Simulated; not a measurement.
# Ti: biaxial against axial strain

The task, for Ti: map the energy over biaxial and axial strain.

Program: an electronic-structure code. Level of theory: DFT r2SCAN, scalar-relativistic, plane waves, PAW. These are calculated values, not measurements.

## (1) The structure to begin with

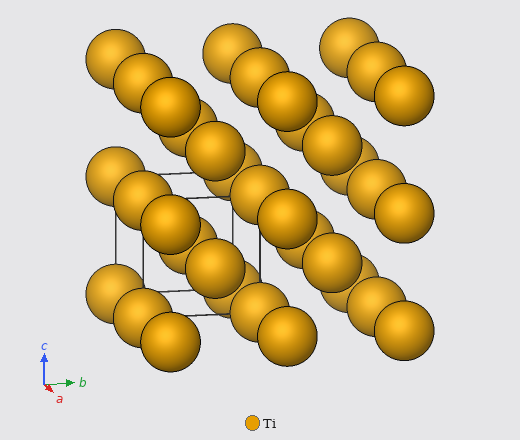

The starting structure, seen slightly off an axis (titanium amber). 2×2×2 cells are drawn. Atoms on the faces are drawn again on the opposite ones. The cell drawn here is the conventional one.

Coordinates:

```
CELL_PARAMETERS angstrom
-1.64100 1.64100 1.64100
1.64100 -1.64100 1.64100
1.64100 1.64100 -1.64100
ATOMIC_POSITIONS crystal
Ti 0.00000 0.00000 0.00000
```

The cell is taken as given, not relaxed at this level.

## (2) Zero of energy

The reference gives a free energy of -2504.2417 eV, pressure -2.82 GPa, largest force 0.000 eV/Å and gap on the mesh none (metal). It was computed beforehand with the settings of the runs below.

## (3) Setting up biaxial against axial strain

The cell is strained by p along both x and y and by q along z, with fractional coordinates fixed.

## (4) p = -0.080, q = -0.080

input.yaml

```yaml
crystal:
  lattice:
    - [-1.50972, 1.50972, 1.50972]
    - [1.50972, -1.50972, 1.50972]
    - [1.50972, 1.50972, -1.50972]
  atoms:
    - { symbol: Ti, position: [0.0, 0.0, 0.0] }
basis:
  ecutwfc: 500
kpoints:
  mp_grid: { grid: [20, 20, 20] }
hamiltonian:
  xc: r2scan
scf:
  occupations: { method: gaussian, width: 0.15 }
output:
  forces: true
  stress: true
  eigenvalues: true
```

The run is started by

```
$ dft run input.yaml --threads 1 --pin off --max-ram 2560MiB --backend cpu --events-out ev --progress --plain --runs-dir out
```

The log of the run (excerpt; [...] marks lines left out):

```text
Warning: RAYON_NUM_THREADS=1 ignored (pool sized by the plan → 1); use --threads N
[...]
Pseudopotentials: kind: paw
Pseudopotential: Ti, paw, valence charge 12, recommended cutoff 500 eV (meta_gga), Ti.paw
Functional definition: r2SCAN
[...]
Crystal: 1 atoms, lattice volume = 13.764 Å³
Basis set: ecut = 500 eV, 369 PW (Γ), exchange–correlation on 80×80×80 points (64 copies of the dense FFT grid, shifted against one another)
Bands: 10, of which v1, the nominal top of the filled ones, is band 6 counted from 1 (5 counted from 0)
Symmetry: 48 space group operations
Space group: Im-3m (ITA 229), of the structure as read, at distance tolerance 2.4e-5 Å
k-points: 256 of 8000
[...]
SCF iter   1: F=—  HF=-2503.864550 eV  |F-HF|=—  |Δ(HF+E_count)|=         —  Δρ=1.31e-2  dr2=1.67e-2  dr2_τ=2.03e-2  ethr=1.77e-3  ⟨swp⟩=4.7  Hψ=13709  notcnv=0
[...]
SCF iter   6: F=-2503.922671 eV  HF=-2503.922671 eV  |F-HF|=2.19e-9  |Δ(HF+E_count)|=   6.76e-8  Δρ=4.61e-6  dr2=1.24e-9  dr2_τ=1.09e-10  ethr=2.00e-10  ⟨swp⟩=2.2  Hψ=8317  notcnv=0
[...]
SCF converged after 6 iterations
Free energy (F): -2503.922671 eV
[...]
E sigma→0 (E₀):  -2503.914303 eV
Entropy (-TS):   -0.016736 eV (-16.736 meV/atom)
Fermi energy:    17.159026 eV
[...]
--- Forces (eV/Å), atoms counted from 1 ---
  atom   1  Ti    -0.00000000    -0.00000000     0.00000000
[...]
--- Stress (GPa, compression-positive) ---
       34.895859      -0.000000       0.000000
        0.000000      34.895859      -0.000000
       -0.000000       0.000000      34.895859
  P = ⅓ Tr σ = 34.8959 GPa (348.959 kbar)
--- Band table (eV; the first three rows and the last of 256) ---
  k-point 0: bands = ["-41.3246", "-15.7231", "-15.7231", "-15.7231", "10.4792", "18.4977", "18.4977", "18.4977", "20.8505", "20.8505"]
[...]
```

It took 6.5 s on 1 thread of Intel Xeon Platinum 8259CL at 2.50GHz (Skylake/Cascade Lake), shared host; peak memory 0.42 GiB.

## (5) p = -0.080, q = 0.000

Edit input.yaml of step 4 so:

```diff
@@ -2,5 +2,5 @@
   lattice:
-    - [-1.50972, 1.50972, 1.50972]
-    - [1.50972, -1.50972, 1.50972]
-    - [1.50972, 1.50972, -1.50972]
+    - [-1.50972, 1.50972, 1.641]
+    - [1.50972, -1.50972, 1.641]
+    - [1.50972, 1.50972, -1.641]
   atoms:
```

The run is started by

```
$ dft run input.yaml --threads 1 --pin off --max-ram 2560MiB --backend cpu --events-out ev --progress --plain --runs-dir out
```

The log of the run (excerpt; [...] marks lines left out):

```text
[...]
SCF converged after 6 iterations
Free energy (F): -2504.126371 eV
[...]
E sigma→0 (E₀):  -2504.115844 eV
Entropy (-TS):   -0.021054 eV (-21.054 meV/atom)
Fermi energy:    15.649563 eV
[...]
--- Forces (eV/Å), atoms counted from 1 ---
  atom   1  Ti     0.00000000     0.00000000     0.00000000
[...]
--- Stress (GPa, compression-positive) ---
       19.216121       0.000000       0.000000
        0.000000      19.216121      -0.000000
        0.000000      -0.000000      20.739509
  P = ⅓ Tr σ = 19.7239 GPa (197.239 kbar)
--- Band table (eV; the first three rows and the last of 641) ---
  k-point 0: bands = ["-43.0087", "-17.5846", "-17.5846", "-17.5835", "9.0112", "16.6921", "16.6921", "17.4242", "18.5329", "19.3887"]
[...]
```

It took 15 s on 1 thread of Intel Xeon Platinum 8259CL at 2.50GHz (Skylake/Cascade Lake), shared host; peak memory 0.5 GiB.

## (6) Point p = -0.080, q = 0.080

Edit input.yaml of step 5 so:

```diff
@@ -2,5 +2,5 @@
   lattice:
-    - [-1.50972, 1.50972, 1.641]
-    - [1.50972, -1.50972, 1.641]
-    - [1.50972, 1.50972, -1.641]
+    - [-1.50972, 1.50972, 1.77228]
+    - [1.50972, -1.50972, 1.77228]
+    - [1.50972, 1.50972, -1.77228]
   atoms:
```

The run is started by

```
$ dft run input.yaml --threads 1 --pin off --max-ram 2560MiB --backend cpu --events-out ev --progress --plain --runs-dir out
```

The log of the run (excerpt; [...] marks lines left out):

```text
[...]
SCF converged after 6 iterations
Free energy (F): -2504.244455 eV
[...]
E sigma→0 (E₀):  -2504.233577 eV
Entropy (-TS):   -0.021756 eV (-21.756 meV/atom)
Fermi energy:    14.368435 eV
[...]
--- Forces (eV/Å), atoms counted from 1 ---
  atom   1  Ti    -0.00000000     0.00000000    -0.00000000
[...]
--- Stress (GPa, compression-positive) ---
        7.291417       0.000000       0.000000
        0.000000       7.291417       0.000000
        0.000000       0.000000      11.069371
  P = ⅓ Tr σ = 8.5507 GPa (85.507 kbar)
--- Band table (eV; the first three rows and the last of 641) ---
  k-point 0: bands = ["-44.5068", "-19.2090", "-19.2090", "-19.2026", "7.7935", "15.2347", "15.2347", "16.4301", "16.5392", "17.8804"]
[...]
```

It took 16 s on 1 thread of Intel Xeon Platinum 8259CL at 2.50GHz (Skylake/Cascade Lake), shared host; peak memory 0.53 GiB.

## (7) p = 0.000, q = -0.080

Edit input.yaml of step 6 so:

```diff
@@ -2,5 +2,5 @@
   lattice:
-    - [-1.50972, 1.50972, 1.77228]
-    - [1.50972, -1.50972, 1.77228]
-    - [1.50972, 1.50972, -1.77228]
+    - [-1.641, 1.641, 1.50972]
+    - [1.641, -1.641, 1.50972]
+    - [1.641, 1.641, -1.50972]
   atoms:
```

The run is started by

```
$ dft run input.yaml --threads 1 --pin off --max-ram 2560MiB --backend cpu --events-out ev --progress --plain --runs-dir out
```

The log of the run (excerpt; [...] marks lines left out):

```text
[...]
SCF converged after 6 iterations
Free energy (F): -2504.235167 eV
[...]
E sigma→0 (E₀):  -2504.224312 eV
Entropy (-TS):   -0.021712 eV (-21.712 meV/atom)
Fermi energy:    14.211751 eV
[...]
--- Forces (eV/Å), atoms counted from 1 ---
  atom   1  Ti    -0.00000000    -0.00000000    -0.00000000
[...]
--- Stress (GPa, compression-positive) ---
        7.814905       0.000000       0.000000
        0.000000       7.814905      -0.000000
        0.000000      -0.000000       5.357795
  P = ⅓ Tr σ = 6.9959 GPa (69.959 kbar)
--- Band table (eV; the first three rows and the last of 641) ---
  k-point 0: bands = ["-44.6033", "-19.3138", "-19.3138", "-19.3096", "7.7016", "14.9239", "15.6785", "15.6785", "16.8236", "17.7019"]
[...]
```

Wall time 21 s (1 thread of Intel Xeon Platinum 8259CL at 2.50GHz (Skylake/Cascade Lake), shared host); peak memory 0.53 GiB.

## (8) Point p = 0.000, q = 0.080

Edit input.yaml of step 7 so:

```diff
@@ -2,5 +2,5 @@
   lattice:
-    - [-1.641, 1.641, 1.50972]
-    - [1.641, -1.641, 1.50972]
-    - [1.641, 1.641, -1.50972]
+    - [-1.641, 1.641, 1.77228]
+    - [1.641, -1.641, 1.77228]
+    - [1.641, 1.641, -1.77228]
   atoms:
```

The run is started by

```
$ dft run input.yaml --threads 1 --pin off --max-ram 2560MiB --backend cpu --events-out ev --progress --plain --runs-dir out
```

The log of the run (excerpt; [...] marks lines left out):

```text
Warning: RAYON_NUM_THREADS=1 ignored (pool sized by the plan → 1); use --threads N
[...]
[... 3 set-up lines as earlier in the session ...]
[...]
Crystal: 1 atoms, lattice volume = 19.090 Å³
Basis set: ecut = 500 eV, 487 PW (Γ), exchange–correlation on 96×96×96 points (64 copies of the dense FFT grid, shifted against one another)
Bands: 10, of which v1, the nominal top of the filled ones, is band 6 counted from 1 (5 counted from 0)
Symmetry: 16 space group operations
Space group: I4/mmm (ITA 139), of the structure as read, at distance tolerance 2.7e-5 Å
k-points: 641 of 8000
[...]
SCF iter   1: F=—  HF=-2504.185487 eV  |F-HF|=—  |Δ(HF+E_count)|=         —  Δρ=1.64e-2  dr2=4.92e-2  dr2_τ=5.37e-3  ethr=1.77e-3  ⟨swp⟩=4.5  Hψ=34979  notcnv=0
[...]
SCF iter   6: F=-2504.194081 eV  HF=-2504.194081 eV  |F-HF|=1.43e-9  |Δ(HF+E_count)|=   8.16e-7  Δρ=6.46e-6  dr2=5.68e-9  dr2_τ=3.15e-10  ethr=8.33e-10  ⟨swp⟩=5.3  Hψ=28364  notcnv=0
[...]
SCF converged after 6 iterations
Free energy (F): -2504.194081 eV
[...]
E sigma→0 (E₀):  -2504.179716 eV
Entropy (-TS):   -0.028731 eV (-28.731 meV/atom)
Fermi energy:    11.730271 eV
[...]
--- Forces (eV/Å), atoms counted from 1 ---
  atom   1  Ti    -0.00000000     0.00000000    -0.00000000
[...]
--- Stress (GPa, compression-positive) ---
      -10.437005       0.000000       0.000000
        0.000000     -10.437005       0.000000
        0.000000       0.000000      -7.627796
  P = ⅓ Tr σ = -9.5006 GPa (-95.006 kbar)
--- Band table (eV; the first three rows and the last of 641) ---
  k-point 0: bands = ["-47.4510", "-22.3345", "-22.3345", "-22.3263", "5.5583", "12.5989", "12.5989", "13.1148", "13.9908", "14.5721"]
[...]
```

Wall time 21 s (1 thread of Intel Xeon Platinum 8259CL at 2.50GHz (Skylake/Cascade Lake), shared host); peak memory 0.55 GiB.

## (9) Point p = 0.080, q = -0.080

Edit input.yaml of step 8 so:

```diff
@@ -2,5 +2,5 @@
   lattice:
-    - [-1.641, 1.641, 1.77228]
-    - [1.641, -1.641, 1.77228]
-    - [1.641, 1.641, -1.77228]
+    - [-1.77228, 1.77228, 1.50972]
+    - [1.77228, -1.77228, 1.50972]
+    - [1.77228, 1.77228, -1.50972]
   atoms:
```

The run is started by

```
$ dft run input.yaml --threads 1 --pin off --max-ram 2560MiB --backend cpu --events-out ev --progress --plain --runs-dir out
```

The log of the run (excerpt; [...] marks lines left out):

```text
[...]
SCF converged after 6 iterations
Free energy (F): -2504.201813 eV
[...]
E sigma→0 (E₀):  -2504.190196 eV
Entropy (-TS):   -0.023234 eV (-23.234 meV/atom)
Fermi energy:    11.844572 eV
[...]
--- Forces (eV/Å), atoms counted from 1 ---
  atom   1  Ti    -0.00000000     0.00000000     0.00000000
[...]
--- Stress (GPa, compression-positive) ---
       -9.968614       0.000000       0.000000
        0.000000      -9.968614       0.000000
        0.000000       0.000000      -7.281800
  P = ⅓ Tr σ = -9.0730 GPa (-90.730 kbar)
--- Band table (eV; the first three rows and the last of 641) ---
  k-point 0: bands = ["-47.3014", "-22.1847", "-22.1847", "-22.1560", "5.6375", "12.1407", "13.3917", "13.3917", "13.6130", "15.0019"]
[...]
```

Run time: 16 s. Hardware: 1 thread of Intel Xeon Platinum 8259CL at 2.50GHz (Skylake/Cascade Lake), shared host; peak memory 0.54 GiB.

## (10) p = 0.080, q = 0.000

Edit input.yaml of step 9 so:

```diff
@@ -2,5 +2,5 @@
   lattice:
-    - [-1.77228, 1.77228, 1.50972]
-    - [1.77228, -1.77228, 1.50972]
-    - [1.77228, 1.77228, -1.50972]
+    - [-1.77228, 1.77228, 1.641]
+    - [1.77228, -1.77228, 1.641]
+    - [1.77228, 1.77228, -1.641]
   atoms:
```

The run is started by

```
$ dft run input.yaml --threads 1 --pin off --max-ram 2560MiB --backend cpu --events-out ev --progress --plain --runs-dir out
```

The log of the run (excerpt; [...] marks lines left out):

```text
[...]
SCF converged after 6 iterations
Free energy (F): -2504.076916 eV
[...]
E sigma→0 (E₀):  -2504.062302 eV
Entropy (-TS):   -0.029227 eV (-29.227 meV/atom)
Fermi energy:    10.655350 eV
[...]
--- Forces (eV/Å), atoms counted from 1 ---
  atom   1  Ti    -0.00000000    -0.00000000    -0.00000000
[...]
--- Stress (GPa, compression-positive) ---
      -14.006538       0.000000      -0.000000
        0.000000     -14.006538      -0.000000
        0.000000       0.000000     -15.981869
  P = ⅓ Tr σ = -14.6650 GPa (-146.650 kbar)
--- Band table (eV; the first three rows and the last of 641) ---
  k-point 0: bands = ["-48.6882", "-23.6268", "-23.6208", "-23.6208", "4.6819", "11.2679", "11.7959", "11.7959", "12.6996", "13.2945"]
[...]
```

It took 19 s on 1 thread of Intel Xeon Platinum 8259CL at 2.50GHz (Skylake/Cascade Lake), shared host; peak memory 0.56 GiB.

## (11) p = 0.080, q = 0.080

Edit input.yaml of step 10 so:

```diff
@@ -2,5 +2,5 @@
   lattice:
-    - [-1.77228, 1.77228, 1.641]
-    - [1.77228, -1.77228, 1.641]
-    - [1.77228, 1.77228, -1.641]
+    - [-1.77228, 1.77228, 1.77228]
+    - [1.77228, -1.77228, 1.77228]
+    - [1.77228, 1.77228, -1.77228]
   atoms:
```

The run is started by

```
$ dft run input.yaml --threads 1 --pin off --max-ram 2560MiB --backend cpu --events-out ev --progress --plain --runs-dir out
```

The log of the run (excerpt; [...] marks lines left out):

```text
[...]
SCF converged after 6 iterations
Free energy (F): -2503.896620 eV
[...]
E sigma→0 (E₀):  -2503.878815 eV
Entropy (-TS):   -0.035610 eV (-35.610 meV/atom)
Fermi energy:    9.654641 eV
[...]
--- Forces (eV/Å), atoms counted from 1 ---
  atom   1  Ti    -0.00000000    -0.00000000    -0.00000000
[...]
--- Stress (GPa, compression-positive) ---
      -18.221616       0.000000      -0.000000
        0.000000     -18.221616       0.000000
        0.000000      -0.000000     -18.221616
  P = ⅓ Tr σ = -18.2216 GPa (-182.216 kbar)
--- Band table (eV; the first three rows and the last of 256) ---
  k-point 0: bands = ["-49.8584", "-24.8347", "-24.8347", "-24.8347", "3.8906", "10.5168", "10.5168", "10.5168", "11.8183", "11.8183"]
[...]
```

It took 8.8 s on 1 thread of Intel Xeon Platinum 8259CL at 2.50GHz (Skylake/Cascade Lake), shared host; peak memory 0.47 GiB.

## (12) Point p = -0.080, q = -0.040

Edit input.yaml of step 11 so:

```diff
@@ -2,5 +2,5 @@
   lattice:
-    - [-1.77228, 1.77228, 1.77228]
-    - [1.77228, -1.77228, 1.77228]
-    - [1.77228, 1.77228, -1.77228]
+    - [-1.50972, 1.50972, 1.57536]
+    - [1.50972, -1.50972, 1.57536]
+    - [1.50972, 1.50972, -1.57536]
   atoms:
```

The run is started by

```
$ dft run input.yaml --threads 1 --pin off --max-ram 2560MiB --backend cpu --events-out ev --progress --plain --runs-dir out
```

The log of the run (excerpt; [...] marks lines left out):

```text
[...]
SCF converged after 6 iterations
Free energy (F): -2504.037727 eV
[...]
E sigma→0 (E₀):  -2504.028402 eV
Entropy (-TS):   -0.018651 eV (-18.651 meV/atom)
Fermi energy:    16.370909 eV
[...]
--- Forces (eV/Å), atoms counted from 1 ---
  atom   1  Ti    -0.00000000     0.00000000     0.00000000
[...]
--- Stress (GPa, compression-positive) ---
       26.510797       0.000000       0.000000
        0.000000      26.510797      -0.000000
        0.000000      -0.000000      26.987575
  P = ⅓ Tr σ = 26.6697 GPa (266.697 kbar)
--- Band table (eV; the first three rows and the last of 641) ---
  k-point 0: bands = ["-42.1902", "-16.6862", "-16.6849", "-16.6849", "9.7089", "17.5454", "17.5454", "17.9499", "19.6492", "20.1300"]
[...]
```

Run time: 11 s. Hardware: 1 thread of Intel Xeon Platinum 8259CL at 2.50GHz (Skylake/Cascade Lake), shared host; peak memory 0.5 GiB.

## (13) p = -0.080, q = 0.040

Edit input.yaml of step 12 so:

```diff
@@ -2,5 +2,5 @@
   lattice:
-    - [-1.50972, 1.50972, 1.57536]
-    - [1.50972, -1.50972, 1.57536]
-    - [1.50972, 1.50972, -1.57536]
+    - [-1.50972, 1.50972, 1.70664]
+    - [1.50972, -1.50972, 1.70664]
+    - [1.50972, 1.50972, -1.70664]
   atoms:
```

The run is started by

```
$ dft run input.yaml --threads 1 --pin off --max-ram 2560MiB --backend cpu --events-out ev --progress --plain --runs-dir out
```

The log of the run (excerpt; [...] marks lines left out):

```text
[...]
SCF converged after 6 iterations
Free energy (F): -2504.194287 eV
[...]
E sigma→0 (E₀):  -2504.183073 eV
Entropy (-TS):   -0.022427 eV (-22.427 meV/atom)
Fermi energy:    14.987502 eV
[...]
--- Forces (eV/Å), atoms counted from 1 ---
  atom   1  Ti    -0.00000000     0.00000000     0.00000000
[...]
--- Stress (GPa, compression-positive) ---
       12.782442      -0.000000       0.000000
       -0.000000      12.782442      -0.000000
        0.000000       0.000000      15.767745
  P = ⅓ Tr σ = 13.7775 GPa (137.775 kbar)
--- Band table (eV; the first three rows and the last of 641) ---
  k-point 0: bands = ["-43.7818", "-18.4264", "-18.4264", "-18.4216", "8.3755", "15.9248", "15.9248", "16.9182", "17.4957", "18.6348"]
[...]
```

Wall time 16 s (1 thread of Intel Xeon Platinum 8259CL at 2.50GHz (Skylake/Cascade Lake), shared host); peak memory 0.5 GiB.

## (14) Point p = -0.040, q = -0.080

Edit input.yaml of step 13 so:

```diff
@@ -2,5 +2,5 @@
   lattice:
-    - [-1.50972, 1.50972, 1.70664]
-    - [1.50972, -1.50972, 1.70664]
-    - [1.50972, 1.50972, -1.70664]
+    - [-1.57536, 1.57536, 1.50972]
+    - [1.57536, -1.57536, 1.50972]
+    - [1.57536, 1.57536, -1.50972]
   atoms:
```

The run is started by

```
$ dft run input.yaml --threads 1 --pin off --max-ram 2560MiB --backend cpu --events-out ev --progress --plain --runs-dir out
```

The log of the run (excerpt; [...] marks lines left out):

```text
Warning: RAYON_NUM_THREADS=1 ignored (pool sized by the plan → 1); use --threads N
[...]
[... 3 set-up lines as earlier in the session ...]
[...]
Crystal: 1 atoms, lattice volume = 14.987 Å³
Basis set: ecut = 500 eV, 373 PW (Γ), exchange–correlation on 80×80×80 points (64 copies of the dense FFT grid, shifted against one another)
Bands: 10, of which v1, the nominal top of the filled ones, is band 6 counted from 1 (5 counted from 0)
[... 1 set-up line as earlier in the session ...]
Space group: I4/mmm (ITA 139), of the structure as read, at distance tolerance 2.5e-5 Å
k-points: 641 of 8000
[...]
SCF iter   1: F=—  HF=-2504.084816 eV  |F-HF|=—  |Δ(HF+E_count)|=         —  Δρ=1.32e-2  dr2=1.99e-2  dr2_τ=1.33e-2  ethr=1.77e-3  ⟨swp⟩=4.7  Hψ=34507  notcnv=0
[...]
SCF iter   6: F=-2504.127331 eV  HF=-2504.127331 eV  |F-HF|=1.65e-9  |Δ(HF+E_count)|=   1.67e-7  Δρ=4.85e-6  dr2=1.61e-9  dr2_τ=8.15e-11  ethr=6.37e-10  ⟨swp⟩=2.2  Hψ=22953  notcnv=0
[...]
SCF converged after 6 iterations
Free energy (F): -2504.127331 eV
[...]
E sigma→0 (E₀):  -2504.117428 eV
Entropy (-TS):   -0.019805 eV (-19.805 meV/atom)
Fermi energy:    15.598819 eV
[...]
--- Forces (eV/Å), atoms counted from 1 ---
  atom   1  Ti     0.00000000     0.00000000     0.00000000
[...]
--- Stress (GPa, compression-positive) ---
       19.648166      -0.000000       0.000000
       -0.000000      19.648166       0.000000
        0.000000       0.000000      18.102325
  P = ⅓ Tr σ = 19.1329 GPa (191.329 kbar)
--- Band table (eV; the first three rows and the last of 641) ---
  k-point 0: bands = ["-43.0345", "-17.6142", "-17.6142", "-17.6124", "8.9823", "16.6024", "17.0136", "17.0136", "18.7332", "19.2214"]
[...]
```

Wall time 17 s (1 thread of Intel Xeon Platinum 8259CL at 2.50GHz (Skylake/Cascade Lake), shared host); peak memory 0.49 GiB.

## (15) At p = -0.040, q = 0.000

Edit input.yaml of step 14 so:

```diff
@@ -2,5 +2,5 @@
   lattice:
-    - [-1.57536, 1.57536, 1.50972]
-    - [1.57536, -1.57536, 1.50972]
-    - [1.57536, 1.57536, -1.50972]
+    - [-1.57536, 1.57536, 1.641]
+    - [1.57536, -1.57536, 1.641]
+    - [1.57536, 1.57536, -1.641]
   atoms:
```

The run is started by

```
$ dft run input.yaml --threads 1 --pin off --max-ram 2560MiB --backend cpu --events-out ev --progress --plain --runs-dir out
```

The log of the run (excerpt; [...] marks lines left out):

```text
[...]
SCF converged after 6 iterations
Free energy (F): -2504.229175 eV
[...]
E sigma→0 (E₀):  -2504.217764 eV
Entropy (-TS):   -0.022822 eV (-22.822 meV/atom)
Fermi energy:    14.167050 eV
[...]
--- Forces (eV/Å), atoms counted from 1 ---
  atom   1  Ti    -0.00000000     0.00000000     0.00000000
[...]
--- Stress (GPa, compression-positive) ---
        6.319489       0.000000      -0.000000
        0.000000       6.319489       0.000000
       -0.000000       0.000000       7.542853
  P = ⅓ Tr σ = 6.7273 GPa (67.273 kbar)
--- Band table (eV; the first three rows and the last of 641) ---
  k-point 0: bands = ["-44.6311", "-19.3446", "-19.3446", "-19.3427", "7.6748", "15.2584", "15.2584", "15.5965", "17.0755", "17.4687"]
[...]
```

Wall time 17 s (1 thread of Intel Xeon Platinum 8259CL at 2.50GHz (Skylake/Cascade Lake), shared host); peak memory 0.54 GiB.

(Part 1 of 2 ends here.)
